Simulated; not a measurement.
# Cost against accuracy in the optics of KTaCl3 (model structure), part 2 of 2

Settings are changed, step by step, from a base run on KTaCl3 (model structure). The structure is a model built here, which may or may not match a known phase. It was built so: All F replaced by Cl and V replaced by Ta in the Pm-3m structure of KVF3. The cell given below was relaxed beforehand with the program.

DFT, PBE, plane-wave PAW, default files, scalar-relativistic, independent-particle optical response without local fields.

So far. Step 5 (Spin-orbit coupling): The conductivity's main peak above 1 eV goes from 7.70 to 7.77 eV, the Drude plasma energy along the first axis goes from 4.26 to 3.96 eV and the centre of weight of the strongest loss peak goes from 2.17 to 2.24 eV, at 7.0 times the base run's time. Step 6 (Bands for a narrow window): The Drude plasma energy along the first axis stays at 4.26 eV and the centre of weight of the strongest loss peak goes from 2.17 to 2.22 eV, in 25 % of the base run's time.

### Step 7. Functional r2SCAN

r2SCAN is a meta-GGA; through the kinetic-energy density it tends to open gaps somewhat over a GGA.

This step: DFT, r2SCAN, plane-wave PAW, default files, scalar-relativistic, independent-particle optical response without local fields.

Input file input.yaml:

```yaml
crystal:
  lattice:
    - [4.9672513836, 0.0, 0.0]
    - [0.0, 4.9672513836, 0.0]
    - [0.0, 0.0, 4.9672513836]
  atoms:
    - { symbol: Ta, position: [0.5, 0.5, 0.5] }
    - { symbol: K, position: [0.0, 0.0, 0.0] }
    - { symbol: Cl, position: [0.5, 0.0, 0.5] }
    - { symbol: Cl, position: [0.0, 0.5, 0.5] }
    - { symbol: Cl, position: [0.5, 0.5, 0.0] }
kpoints:
  mp_grid: { grid: [6, 6, 6] }
scf:
  occupations: { method: fermi_dirac, width: 0.1 }
hamiltonian:
  xc: r2scan
  pseudopotentials: { kind: paw }
output:
  optics:
    e_range: [0, 20]
    de: 0.05
    sigma: 0.15
    drude_damping: 0.1
    nscf_kmesh: { grid: [7, 7, 7] }
    bands: auto
```

On the command line:

```bash
$ dft run input.yaml --threads 2 --pin off --max-ram 5120MiB --backend cpu --events-out ev --progress --plain --runs-dir out
```

Numbers of over 12 decimals in the logs are rounded to 6 here.

The program printed:

```text
[...]
Crystal: 5 atoms, lattice volume = 122.560 Å³
Basis set: ecut = 500 eV, 3119 PW (Γ), exchange–correlation on 160×160×160 points (64 copies of the dense FFT grid, shifted against one another)
Bands: 27, of which v1, the nominal top of the filled ones, is band 22 counted from 1 (21 counted from 0)
[...]
k-points: 20 of 216
[...]
SCF 1 converged in 10 iterations: F = -14743.033508 eV  dr2 = 3.78e-13
[...]
SCF converged after 10 iterations
Free energy (F): -14743.033508 eV
[...]
Fermi energy:    8.638098 eV
[...]
(head of the table of spectra)
# intraband_term = drude
# n_periodic_directions = 3
[...]
# eps1_interband_at_0_completed(xx yy zz) = 62.197644 62.197644 62.197644
# k_sum = mesh_cells
# eps2_relative_error = 0.0017
# drude_weight_relative_error = 0.0071
# eps1_interband_at_0_relative_error = 0.0079
# f_sum_interband_n_eff(xx yy zz) = 35.894738 35.894738 35.894738
# f_sum_interband_n_eff_momentum_only(xx yy zz) = 37.313959 37.313959 37.313959
# fermi_ev = 8.676263
# fermi_mp_grid = 7 7 7
# fermi_mp_shift = 0 0 0
# occupation_method = fermi_dirac
# smearing_width_ev = 1e-1
# drude_damping_ev = 1e-1
[...]
# drude_plasma_energy_ev(xx yy zz) = 4.279752 4.279752 4.279752
# f_sum_intraband_n_eff(xx yy zz) = 1.628062 1.628062 1.628062
# f_sum_n_eff(xx yy zz) = 37.522800 37.522800 37.522800 of n_electrons = 43.000000
```

Wall time 72 s (2 threads of AMD EPYC 7R43, shared host); peak memory 1.7 GiB; 2.4 min of CPU time.

Numbers from this step:

| Property | Result |
| --- | --- |
| main peak of the optical conductivity above 1 eV, first axis | 8.398 eV |
| centre of weight of the strongest loss peak in the window | 2.315 eV |
| Drude plasma energy, first axis | 4.280 eV |
| bands summed | 109 |
| spectra valid up to | 36.54 eV |
| program's estimate of the k-sum error in Im epsilon | 0.17 % |
| electrons in the f-sum | 37.52 |

The Im ε has structure finer than the step of the table below, so its rows give means over 1 eV, whole bins alone (the curve runs from 0.3 to 20 eV). Peaks (eV: height): base run 4.0: 1.01, 5.8: 4.53, 7.7: 5.61, 9.1: 4.58; functional r2SCAN 4.1: 0.896, 6.1: 3.57, 7.0: 3.08, 8.4: 5.24, 9.8: 4.42, 17.1: 1.97.

The runs together. The Im ε by photon energy; means over each step:

| photon energy (eV) | base run | functional r2SCAN |
| --- | --- | --- |
| 1 | 4.12 | 3.75 |
| 2 | 0.618 | 0.515 |
| 3 | 0.382 | 0.398 |
| 4 | 0.710 | 0.618 |
| 5 | 1.28 | 0.513 |
| 6 | 3.90 | 2.62 |
| 7 | 2.49 | 2.70 |
| 8 | 4.55 | 2.98 |
| 9 | 4.18 | 4.07 |
| 10 | 3.34 | 3.96 |
| 11 | 2.68 | 3.05 |
| 12 | 2.26 | 2.32 |
| 13 | 1.93 | 2.10 |
| 14 | 1.49 | 1.86 |
| 15 | 1.60 | 1.40 |
| 16 | 1.77 | 1.65 |
| 17 | 1.14 | 1.69 |
| 18 | 0.860 | 0.999 |
| 19 | 0.908 | 0.841 |

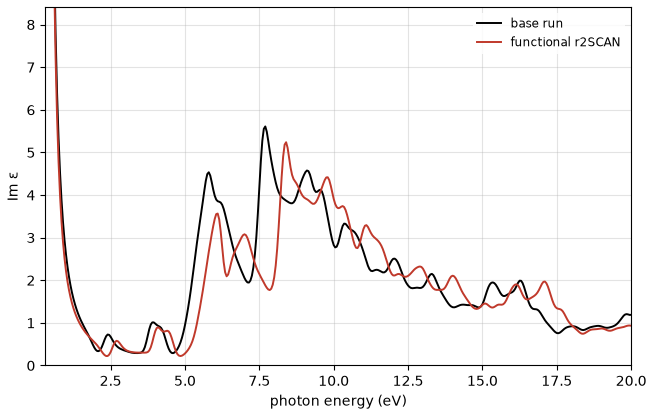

Im ε against photon energy.

The conductivity's main peak above 1 eV goes from 7.70 to 8.40 eV, the Drude plasma energy along the first axis goes from 4.26 to 4.28 eV and the centre of weight of the strongest loss peak goes from 2.17 to 2.31 eV, in 51 % of the base run's time.

### Step 8. Cost and result

Times are for 2 threads of AMD EPYC 7R43, shared host. Results by setting:

| no. | run | Drude plasma energy, first axis (eV) | time | memory (GiB) |
| --- | --- | --- | --- | --- |
| 1 | spectrum | 4.255 | 2.3 min | 1.4 |
| 2 | strain, x -1.0 %, y -1.0 % | 4.465 | 13 min | 1.6 |
| 3 | functional LDA | 4.278 | 2.3 min | 1.4 |
| 4 | spin-orbit coupling | 3.956 | 16 min | 2.3 |
| 5 | bands for a narrow window | 4.255 | 35 s | 0.83 |
| 6 | functional r2SCAN | 4.280 | 72 s | 1.7 |

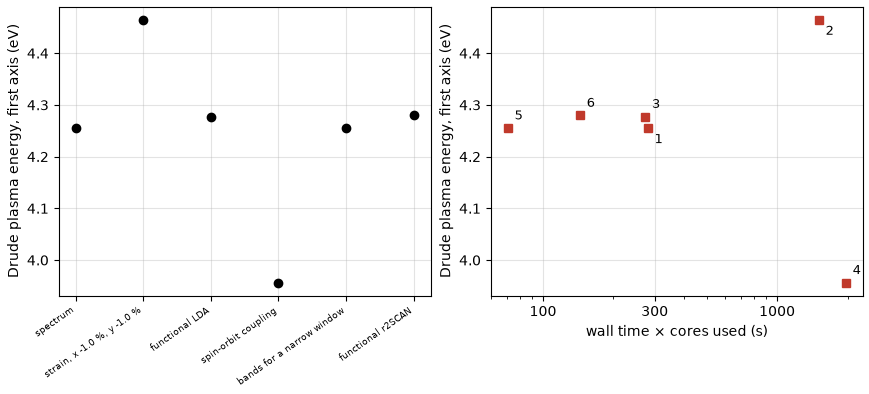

The series as plots; the last panel sets the first result against cost, with the runs numbered as in the table.

### Step 9. Results

```json
{
 "main peak of the optical conductivity above 1 eV, first axis": "7.70 eV",
 "Drude plasma energy, first axis": "4.26 eV",
 "centre of weight of the strongest loss peak in the window, first axis": "2.17 eV"
}
```

In words: The Drude plasma energy along the first axis moves most in “spin-orbit coupling” (-7 %) and “strain, x -1.0 %, y -1.0 %” (+5 %). It changes by under 1 % in “functional r2SCAN”, “functional LDA” and “bands for a narrow window”. Along x the bare Drude plasma energy is 4.3 eV; Re ε first rises through zero at 2.17 eV, far lower, because interband transitions screen the carriers. Across the runs of step 8 the Drude plasma energy, first axis runs from 3.96 eV (spin-orbit coupling) to 4.46 eV (strain, x -1.0 %, y -1.0 %), while the wall time spans a factor of 28. In the base run ε includes the program's bounded estimate of what the bands above those summed add. The carriers' damping of 0.1 eV is typed, not computed; at 0.8 eV the carriers give 77 % of Im ε along the first axis; the rest comes from the sum over bands, which at low energy also holds close bands and the noise of the mesh. The run has no spin polarisation; magnetic order or correlation, untested here, could change the spectrum. Spin-orbit coupling is left out of the base run although heavy atoms are present. The Fermi-Dirac width of 0.1 eV acts as an electron temperature of 1200 K in the carriers' term.

[Logs are printed without paths, hosts, clocks, repeated set-up lines and the standing remarks that a program may print on its own settings, such as how far it seeks lower states.]

[Hosts, paths, dates, database ids (printed as entryN), source tags and the programs' standing remarks are cut or masked in the printed files.]
